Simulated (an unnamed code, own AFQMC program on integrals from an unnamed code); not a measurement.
# CHSi (quartet): AFQMC on the coupled-cluster ladder at angle Si1–C2–H3 = 133.1°, cc-pVDZ

Aim: compute CHSi (quartet) with auxiliary-field quantum Monte Carlo on the same integrals as coupled cluster, and set the energies side by side.

Method: cc-pVDZ, frozen cores; program: unnamed code, Gaussian basis, and an in-house AFQMC program on its integrals; all values are calculated.

Plan: PBE (unrestricted); r2SCAN (unrestricted); PBE0 (unrestricted); B3LYP (unrestricted); wB97M-V (unrestricted); B2PLYP (unrestricted); CCSD(T) on UHF; CCSDT(Q) on UHF; Phaseless AFQMC, CISD trial on UHF; Phaseless AFQMC, single-determinant trial on UHF; Free-projection AFQMC, CISD trial on UHF; Phaseless AFQMC, CID trial on UHF.

7 further runs of the same task are left out: 7 that didn't finish.

### Step 1. The geometry

The geometry derives from a PBE0/def2-TZVP stationary point (not a proven minimum). One angle is set to the value named; bond lengths are kept.

3 atoms, charge 0, spin multiplicity 4.

Atoms are counted from 1 here; the program's logs count them from 0.

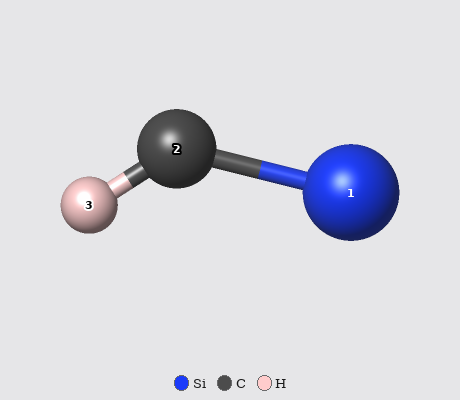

The structure; silicon blue, carbon dark grey, hydrogen pink; atoms are numbered from 1 in the order of the file.

### Step 2. PBE (unrestricted)

in.yaml

```yaml
crystal:
  periodic: [false, false, false]
  atoms:
    - {symbol: Si, position_ang: [0.000000, 0.032553, 0.617233]}
    - {symbol: C, position_ang: [0.000000, -0.127023, -1.268554]}
    - {symbol: H, position_ang: [0.000000, 0.606549, -2.082531]}
basis:
  gaussian: {orbitals: cc-pVDZ}
magnetization: {spin_polarized: true, initial_magnetization: 3}
hamiltonian: {xc: {name: PBE}}
output: {orbitals: {seedname: orbitals}}
```

Run with:

```sh
$ dft run in.yaml --threads 1 --pin off --events-out ev --progress --plain --max-ram 1382MiB
```

The log of the run:

```text
Functional definition: PBE
  name "PBE"
  cite "Perdew, Burke & Ernzerhof, Phys. Rev. Lett. 77, 3865 (1996) doi:10.1103/PhysRevLett.77.3865"
  parent pbe
  parameter kappa = 0.804
  parameter beta = 0.06672455060314922
  exchange = pbe_x(kappa = kappa, mu = beta*pi^2/3)
  correlation = pbe_c(beta = beta)
362 factors; integrals over basis functions are off by at most 6.7e-4 eV
mean field evaluation 1: about -8914.8781 eV, gradient 2.5e1 eV
mean field evaluation 2: about -8898.1528 eV, gradient 4.8e1 eV
mean field evaluation 4: about -8919.0708 eV, gradient 2.6e0 eV
mean field evaluation 8: about -8919.1435 eV, gradient 3.4e-2 eV
mean field evaluation 16: about -8919.1436 eV, gradient 5.7e-5 eV
mean field evaluation 32: about -8918.7986 eV, gradient 9.5e-5 eV
mean field evaluation 64: about -8916.5449 eV, gradient 1.5e0 eV
mean field -8919.14355369 eV, -327.7724799854 hartree, gradient 4.3e-6 eV, S^2 3.757514; 11 other end points of the search recorded, 0 dependent functions left out
reference -8919.14357840 eV, -327.7724808936 hartree; 12, 9 occupied and 25, 28 virtual orbitals, 362 factors
Total energy: -8919.14357840 eV, -327.7724808936 hartree
```

It took 3.5 s on 1 thread of Arm Neoverse V2, shared host.

From the report: ⟨S²⟩ of the determinant 3.758 (pure quartet: 3.75).

### Step 3. r2SCAN (unrestricted)

Edit in.yaml of step 2 so:

```diff
@@ -9,3 +9,2 @@
 magnetization: {spin_polarized: true, initial_magnetization: 3}
-hamiltonian: {xc: {name: PBE}}
-output: {orbitals: {seedname: orbitals}}
+hamiltonian: {xc: {name: r2SCAN}}
```

Launched as before.

The log of the run:

```text
Functional definition: r2SCAN
  name "r2SCAN"
  cite "Furness, Kaplan, Ning, Perdew & Sun, J. Phys. Chem. Lett. 11, 8208 (2020) doi:10.1021/acs.jpclett.0c02405"
  cite "Furness, Kaplan, Ning, Perdew & Sun, J. Phys. Chem. Lett. 11, 9248 (2020) doi:10.1021/acs.jpclett.0c03077"
  parent r2scan
  parameter k0 = 0.174
  parameter k1 = 0.065
  parameter a1 = 4.9479
  exchange = r2scan_x(k0 = k0, k1 = k1, a1 = a1)
  correlation = r2scan_c
362 factors; integrals over basis functions are off by at most 6.7e-4 eV
mean field evaluation 1: about -8920.0656 eV, gradient 2.1e1 eV
mean field evaluation 2: about -8909.8008 eV, gradient 3.9e1 eV
mean field evaluation 4: about -8923.2702 eV, gradient 1.4e0 eV
mean field evaluation 8: about -8923.2943 eV, gradient 5.6e-2 eV
mean field evaluation 16: about -8923.2944 eV, gradient 1.6e-5 eV
mean field evaluation 32: about -8922.7960 eV, gradient 3.3e0 eV
mean field -8923.29437282 eV, -327.9250197748 hartree, gradient 1.6e-5 eV, S^2 3.765562; 5 other end points of the search recorded, 0 dependent functions left out
reference -8923.29438132 eV, -327.9250200873 hartree; 12, 9 occupied and 25, 28 virtual orbitals, 362 factors
Total energy: -8923.29438132 eV, -327.9250200873 hartree
```

It took 3 s on 1 thread of Arm Neoverse V2, shared host.

From the report: ⟨S²⟩ of the determinant 3.766 (pure quartet: 3.75).

### Step 4. PBE0 (unrestricted)

Edit in.yaml of step 3 so:

```diff
@@ -9,2 +9,3 @@
 magnetization: {spin_polarized: true, initial_magnetization: 3}
-hamiltonian: {xc: {name: r2SCAN}}
+hamiltonian: {xc: {name: PBE0}}
+output: {orbitals: {seedname: orbitals}}
```

Launched as before.

The log of the run:

```text
Functional definition: PBE0
  name "PBE0"
  cite "Adamo & Barone, J. Chem. Phys. 110, 6158 (1999) doi:10.1063/1.478522"
  cite "Perdew, Burke & Ernzerhof, Phys. Rev. Lett. 77, 3865 (1996) doi:10.1103/PhysRevLett.77.3865"
  parent pbe
  parameter a = 0.25
  parameter kappa = 0.804
  parameter beta = 0.06672455060314922
  exchange = (1 - a)*pbe_x(kappa = kappa, mu = beta*pi^2/3) + a*exact_x
  correlation = pbe_c(beta = beta)
362 factors; integrals over basis functions are off by at most 6.7e-4 eV
mean field evaluation 1: about -8917.8283 eV, gradient 1.7e1 eV
mean field evaluation 2: about -8914.8642 eV, gradient 2.6e1 eV
mean field evaluation 4: about -8919.9844 eV, gradient 7.1e-1 eV
mean field evaluation 8: about -8920.0586 eV, gradient 1.3e-1 eV
mean field evaluation 16: about -8920.0595 eV, gradient 2.2e-4 eV
mean field -8920.05945967 eV, -327.8061389094 hartree, gradient 1.8e-5 eV, S^2 3.760309; 1 other end points of the search recorded, 0 dependent functions left out
reference -8920.05947858 eV, -327.8061396044 hartree; 12, 9 occupied and 25, 28 virtual orbitals, 362 factors
Total energy: -8920.05947858 eV, -327.8061396044 hartree
```

Wall time 1.2 s (1 thread of Arm Neoverse V2, shared host).

From the report: ⟨S²⟩ of the determinant 3.760 (pure quartet: 3.75).

### Step 5. B3LYP (unrestricted)

Edit in.yaml of step 4 so:

```diff
@@ -9,3 +9,2 @@
 magnetization: {spin_polarized: true, initial_magnetization: 3}
-hamiltonian: {xc: {name: PBE0}}
-output: {orbitals: {seedname: orbitals}}
+hamiltonian: {xc: {name: B3LYP}}
```

Launched as before.

The log of the run:

```text
Functional definition: B3LYP
  name "B3LYP"
  cite "Stephens, Devlin, Chabalowski & Frisch, J. Phys. Chem. 98, 11623 (1994) doi:10.1021/j100096a001"
  cite "Becke, Phys. Rev. A 38, 3098 (1988) doi:10.1103/PhysRevA.38.3098"
  cite "Lee, Yang & Parr, Phys. Rev. B 37, 785 (1988) doi:10.1103/PhysRevB.37.785"
  cite "Vosko, Wilk & Nusair, Can. J. Phys. 58, 1200 (1980) doi:10.1139/p80-159"
  parameter a0 = 0.2
  parameter ax = 0.72
  parameter ac = 0.81
  exchange = (1 - a0 - ax)*slater_x + ax*b88_x + a0*exact_x
  correlation = (1 - ac)*vwn_rpa_c + ac*lyp_c
362 factors; integrals over basis functions are off by at most 6.7e-4 eV
mean field evaluation 1: about -8922.4643 eV, gradient 2.0e1 eV
mean field evaluation 2: about -8917.1054 eV, gradient 3.2e1 eV
mean field evaluation 4: about -8925.1365 eV, gradient 9.1e-1 eV
mean field evaluation 8: about -8925.1975 eV, gradient 3.3e-2 eV
mean field evaluation 16: about -8925.1975 eV, gradient 3.2e-5 eV
mean field -8925.19753587 eV, -327.9949597271 hartree, gradient 9.3e-6 eV, S^2 3.757443; 1 other end points of the search recorded, 0 dependent functions left out
reference -8925.19769889 eV, -327.9949657181 hartree; 12, 9 occupied and 25, 28 virtual orbitals, 362 factors
Total energy: -8925.19769889 eV, -327.9949657181 hartree
```

It took 0.99 s on 1 thread of Arm Neoverse V2, shared host.

From the report: ⟨S²⟩ of the determinant 3.757 (pure quartet: 3.75).

### Step 6. wB97M-V (unrestricted)

Edit in.yaml of step 5 so:

```diff
@@ -9,2 +9,3 @@
 magnetization: {spin_polarized: true, initial_magnetization: 3}
-hamiltonian: {xc: {name: B3LYP}}
+hamiltonian: {xc: {name: wB97M-V}}
+output: {orbitals: {seedname: orbitals}}
```

Same command.

The log of the run:

```text
Functional definition: wB97M-V
  name "wB97M-V"
  cite "Mardirossian & Head-Gordon, J. Chem. Phys. 144, 214110 (2016) doi:10.1063/1.4952647"
  cite "Becke, J. Chem. Phys. 107, 8554 (1997) doi:10.1063/1.475007"
  cite "Vydrov & Van Voorhis, J. Chem. Phys. 133, 244103 (2010) doi:10.1063/1.3521275"
  # Of w^i u^j: cxij and so on, Table III.
  parameter omega = 0.3/bohr
  parameter cx = 0.15
  parameter cx01 = 1.007
  parameter cx10 = 0.259
  parameter css00 = 0.443
  parameter css04 = -1.437
  parameter css10 = -4.535
  parameter css20 = -3.390
  parameter css43 = 4.278
  parameter cos00 = 1.000
  parameter cos10 = 1.358
  parameter cos20 = 2.924
  parameter cos21 = -8.812
  parameter cos60 = -1.390
  parameter cos61 = 9.142
  parameter b = 6.0
  parameter c = 0.01
  gx(w, u) = 1 - cx + cx01*u + cx10*w
  gss(w, u) = css00 + css04*u^4 + css10*w + css20*w^2 + css43*w^4*u^3
  gos(w, u) = cos00 + cos10*w + (cos20 + cos21*u)*w^2 + (cos60 + cos61*u)*w^6
  exchange = spin_sum(e_x_unif_sr(omega)*gx(b97_w, b97_u_x)) + cx*exact_x_sr(omega) + exact_x_lr(omega)
  correlation = spin_sum(e_c_pw_mod_same_spin*gss(b97_w, b97_u_same))
      + integral(e_c_pw_mod_opposite_spin*gos(b97_w_opposite, b97_u_opposite)) + vv10(b, c)
362 factors; integrals over basis functions are off by at most 6.7e-4 eV
122 factors; integrals over basis functions are off by at most 9.2e-6 eV
mean field evaluation 1: about -8922.4361 eV, gradient 1.2e1 eV
mean field evaluation 2: about -8922.9092 eV, gradient 9.4e0 eV
mean field evaluation 4: about -8923.5375 eV, gradient 6.3e-1 eV
mean field evaluation 8: about -8923.6065 eV, gradient 1.4e-1 eV
mean field evaluation 16: about -8923.6079 eV, gradient 3.5e-4 eV
mean field -8923.60786024 eV, -327.9365402253 hartree, gradient 9.9e-6 eV, S^2 3.754342; 1 other end points of the search recorded, 0 dependent functions left out
reference -8923.60788746 eV, -327.9365412256 hartree; 12, 9 occupied and 25, 28 virtual orbitals, 362 factors
Total energy: -8923.60788746 eV, -327.9365412256 hartree
```

It took 4.6 s on 1 thread of Arm Neoverse V2, shared host.

From the report: ⟨S²⟩ of the determinant 3.754 (pure quartet: 3.75).

### Step 7. B2PLYP (unrestricted)

Edit in.yaml of step 6 so:

```diff
@@ -9,3 +9,3 @@
 magnetization: {spin_polarized: true, initial_magnetization: 3}
-hamiltonian: {xc: {name: wB97M-V}}
-output: {orbitals: {seedname: orbitals}}
+hamiltonian: {xc: {name: B2PLYP}}
+correlation: {electrons: outside_noble_gas}
```

Same command.

The log of the run:

```text
Functional definition: B2PLYP
  name "B2PLYP"
  cite "Grimme, J. Chem. Phys. 124, 034108 (2006) doi:10.1063/1.2148954"
  cite "Becke, Phys. Rev. A 38, 3098 (1988) doi:10.1103/PhysRevA.38.3098"
  cite "Lee, Yang & Parr, Phys. Rev. B 37, 785 (1988) doi:10.1103/PhysRevB.37.785"
  parameter a = 0.53
  parameter c = 0.27
  exchange = (1 - a)*b88_x + a*exact_x
  correlation = (1 - c)*lyp_c + c*(mp2_os + mp2_ss)
362 factors; integrals over basis functions are off by at most 6.7e-4 eV
mean field evaluation 1: about -8917.3406 eV, gradient 1.3e1 eV
mean field evaluation 2: about -8917.3715 eV, gradient 1.3e1 eV
mean field evaluation 4: about -8918.6428 eV, gradient 1.4e0 eV
mean field evaluation 8: about -8918.7308 eV, gradient 1.0e-1 eV
mean field evaluation 16: about -8918.7313 eV, gradient 1.5e-4 eV
mean field evaluation 32: about -8918.5007 eV, gradient 1.6e0 eV
mean field -8918.73131493 eV, -327.7573304906 hartree, gradient 4.2e-6 eV, S^2 3.763821; 4 other end points of the search recorded, 0 dependent functions left out
6 core orbitals not correlated: weight in the atoms' cores, before any rotation towards them, 1.000 or more for the frozen orbitals, at most 0.000 for the correlated occupied ones
reference -8918.73142004 eV, -327.7573343533 hartree; 6, 3 occupied and 25, 28 virtual orbitals, 362 factors
second order -4.97156762 eV of doubles, -0.00000000 eV of singles
Total energy: -8920.07374330 eV, -327.8066638232 hartree
```

It took 1.5 s on 1 thread of Arm Neoverse V2, shared host.

From the report: ⟨S²⟩ of the determinant 3.764 (pure quartet: 3.75).

### Step 8. CCSD(T) on UHF

Edit in.yaml of step 7 so:

```diff
@@ -9,3 +9,2 @@
 magnetization: {spin_polarized: true, initial_magnetization: 3}
-hamiltonian: {xc: {name: B2PLYP}}
-correlation: {electrons: outside_noble_gas}
+correlation: {method: ccsd_t, electrons: outside_noble_gas, hamiltonian_folder: ham}
```

Same command.

The log of the run:

```text
Functional definition: HF
  name "HF"
  cite "Fock, Z. Phys. 61, 126 (1930) doi:10.1007/BF01340294"
  parent pbe
  exchange = exact_x
  correlation = 0
362 factors; integrals over basis functions are off by at most 6.7e-4 eV
mean field evaluation 1: about -8902.7961 eV, gradient 9.1e0 eV
mean field evaluation 2: about -8902.7984 eV, gradient 9.1e0 eV
mean field evaluation 4: about -8903.9487 eV, gradient 2.1e0 eV
mean field evaluation 8: about -8904.1462 eV, gradient 2.9e-1 eV
mean field evaluation 16: about -8904.0575 eV, gradient 1.2e0 eV
mean field evaluation 32: about -8904.1505 eV, gradient 5.8e-6 eV
mean field evaluation 64: about -8903.2685 eV, gradient 4.3e0 eV
mean field evaluation 96: about -8901.7662 eV, gradient 3.1e0 eV
mean field evaluation 128: about -8901.7224 eV, gradient 3.9e0 eV
mean field evaluation 160: about -8900.6993 eV, gradient 1.7e0 eV
mean field evaluation 192: about -8901.4544 eV, gradient 2.9e0 eV
mean field evaluation 224: about -8900.7785 eV, gradient 3.8e-3 eV
mean field evaluation 256: about -8901.6213 eV, gradient 2.2e0 eV
mean field evaluation 288: about -8901.9921 eV, gradient 3.2e-4 eV
mean field -8904.15045458 eV, -327.2214937559 hartree, gradient 8.5e-6 eV, S^2 3.784337; 14 other end points of the search recorded, 0 dependent functions left out
determinant -8904.15045458 eV, -327.2214937559 hartree, with singles and doubles -8908.96273357 eV, -327.3983417470 hartree
determinant -8903.90250131 eV, -327.2123816413 hartree, with singles and doubles -8908.62054750 eV, -327.3857666407 hartree
determinant -8902.15838373 eV, -327.1482865025 hartree, with singles and doubles -8907.05422555 eV, -327.3282053708 hartree
determinant -8901.99211893 eV, -327.1421763837 hartree, with singles and doubles -8907.05943357 eV, -327.3283967621 hartree
determinant -8901.64591301 eV, -327.1294535507 hartree, with singles and doubles -8906.33432827 eV, -327.3017496335 hartree
determinant -8900.99113253 eV, -327.1053908119 hartree, with singles and doubles -8906.27776715 eV, -327.2996710508 hartree
determinant -8900.77849742 eV, -327.0975766158 hartree, with singles and doubles -8905.82201207 eV, -327.2829223607 hartree
determinant -8904.15045458 eV, -327.2214937559 hartree, with singles and doubles -8908.96518188 eV, -327.3984317204 hartree
determinant -8903.90250131 eV, -327.2123816413 hartree, with singles and doubles -8908.62556103 eV, -327.3859508845 hartree
6 core orbitals not correlated: weight in the atoms' cores, before any rotation towards them, 1.000 or more for the frozen orbitals, at most 0.000 for the correlated occupied ones
reference -8904.15045458 eV, -327.2214937559 hartree; 6, 3 occupied and 25, 28 virtual orbitals, 362 factors
second order -3.83833772 eV of doubles, -0.00000000 eV of singles
cycle   1  -4.81472790 eV  change   -6.0e-7 eV  update   2.8e-6
perturbative correction -0.13640298 eV, -0.0050127171 hartree
Total energy: -8909.10158546 eV, -327.4034444596 hartree
```

It took 2.2 s on 1 thread of Arm Neoverse V2, shared host.

From the report: ⟨S²⟩ of the determinant 3.784 (pure quartet: 3.75); correlation -4.9511 eV; T1 0.029; largest double amplitude 0.06.

This run also writes the integrals to the folder ham.

### Step 9. CCSDT(Q) on UHF

Edit in.yaml of step 8 so:

```diff
@@ -9,2 +9,2 @@
 magnetization: {spin_polarized: true, initial_magnetization: 3}
-correlation: {method: ccsd_t, electrons: outside_noble_gas, hamiltonian_folder: ham}
+correlation: {method: ccsdt_q, electrons: outside_noble_gas}
```

The command is unchanged.

The log of the run:

```text
Functional definition: HF
  name "HF"
  cite "Fock, Z. Phys. 61, 126 (1930) doi:10.1007/BF01340294"
  parent pbe
  exchange = exact_x
  correlation = 0
680 factors; integrals over basis functions are off by at most 1.9e-7 eV
mean field evaluation 1: about -8902.7960 eV, gradient 9.1e0 eV
mean field evaluation 2: about -8902.7984 eV, gradient 9.1e0 eV
mean field evaluation 4: about -8903.9488 eV, gradient 2.1e0 eV
mean field evaluation 8: about -8904.1462 eV, gradient 2.9e-1 eV
mean field evaluation 16: about -8904.0574 eV, gradient 1.2e0 eV
mean field evaluation 32: about -8904.1505 eV, gradient 5.8e-6 eV
mean field evaluation 64: about -8903.2673 eV, gradient 4.3e0 eV
mean field evaluation 96: about -8901.7662 eV, gradient 3.1e0 eV
mean field evaluation 128: about -8901.7224 eV, gradient 3.9e0 eV
mean field evaluation 160: about -8900.6992 eV, gradient 1.7e0 eV
mean field evaluation 192: about -8901.6201 eV, gradient 1.3e0 eV
mean field evaluation 224: about -8900.7785 eV, gradient 3.8e-3 eV
mean field evaluation 256: about -8901.8415 eV, gradient 1.8e0 eV
mean field evaluation 288: about -8901.6431 eV, gradient 2.0e-2 eV
mean field -8904.15049074 eV, -327.2214950846 hartree, gradient 8.7e-6 eV, S^2 3.784337; 14 other end points of the search recorded, 0 dependent functions left out
determinant -8904.15049074 eV, -327.2214950846 hartree, with singles and doubles -8908.96277486 eV, -327.3983432641 hartree
determinant -8903.90253970 eV, -327.2123830522 hartree, with singles and doubles -8908.62058946 eV, -327.3857681826 hartree
determinant -8902.15842660 eV, -327.1482880777 hartree, with singles and doubles -8907.05425448 eV, -327.3282064338 hartree
determinant -8901.99215882 eV, -327.1421778498 hartree, with singles and doubles -8907.05946121 eV, -327.3283977776 hartree
determinant -8901.64595565 eV, -327.1294551178 hartree, with singles and doubles -8906.33436101 eV, -327.3017508370 hartree
determinant -8900.99117651 eV, -327.1053924283 hartree, with singles and doubles -8906.27781085 eV, -327.2996726569 hartree
determinant -8900.77854445 eV, -327.0975783440 hartree, with singles and doubles -8905.82205739 eV, -327.2829240263 hartree
determinant -8904.15049074 eV, -327.2214950846 hartree, with singles and doubles -8908.96522296 eV, -327.3984332304 hartree
determinant -8903.90253970 eV, -327.2123830522 hartree, with singles and doubles -8908.62560262 eV, -327.3859524131 hartree
6 core orbitals not correlated: weight in the atoms' cores, before any rotation towards them, 1.000 or more for the frozen orbitals, at most 0.000 for the correlated occupied ones
reference -8904.15049074 eV, -327.2214950846 hartree; 6, 3 occupied and 25, 28 virtual orbitals, 680 factors
second order -3.83835108 eV of doubles, -0.00000000 eV of singles
cycle   1  -4.48751951 eV  change   -6.5e-1 eV  update   7.9e-2
cycle   2  -4.89431375 eV  change   -4.1e-1 eV  update   3.9e-2
cycle   3  -4.96287658 eV  change   -6.9e-2 eV  update   2.1e-2
cycle   4  -4.96801694 eV  change   -5.1e-3 eV  update   1.2e-2
cycle   5  -4.97739890 eV  change   -9.4e-3 eV  update   7.3e-3
cycle   6  -4.98238882 eV  change   -5.0e-3 eV  update   4.8e-3
cycle   7  -4.98443610 eV  change   -2.0e-3 eV  update   2.8e-3
cycle   8  -4.98724697 eV  change   -2.8e-3 eV  update   1.4e-3
cycle   9  -4.98717338 eV  change    7.4e-5 eV  update   7.6e-4
cycle  10  -4.98677167 eV  change    4.0e-4 eV  update   3.7e-4
cycle  11  -4.98691926 eV  change   -1.5e-4 eV  update   2.1e-4
cycle  12  -4.98701609 eV  change   -9.7e-5 eV  update   1.3e-4
cycle  13  -4.98711196 eV  change   -9.6e-5 eV  update   7.3e-5
cycle  14  -4.98706571 eV  change    4.6e-5 eV  update   4.2e-5
cycle  15  -4.98701274 eV  change    5.3e-5 eV  update   2.2e-5
cycle  16  -4.98700815 eV  change    4.6e-6 eV  update   1.2e-5
cycle  17  -4.98701363 eV  change   -5.5e-6 eV  update   7.7e-6
cycle  18  -4.98701999 eV  change   -6.4e-6 eV  update   4.3e-6
cycle  19  -4.98702139 eV  change   -1.4e-6 eV  update   2.5e-6
cycle  20  -4.98701993 eV  change    1.5e-6 eV  update   1.2e-6
cycle  21  -4.98701913 eV  change    7.9e-7 eV  update   6.1e-7
perturbative correction -0.00881415 eV, -0.0003239139 hartree
Total energy: -8909.14632402 eV, -327.4050885714 hartree
```

It took 9.5 s on 1 thread of Arm Neoverse V2, shared host.

From the report: ⟨S²⟩ of the determinant 3.784 (pure quartet: 3.75); correlation -4.9958 eV; T1 0.033; largest double amplitude 0.07.

(Part 1 of 2 ends here.)
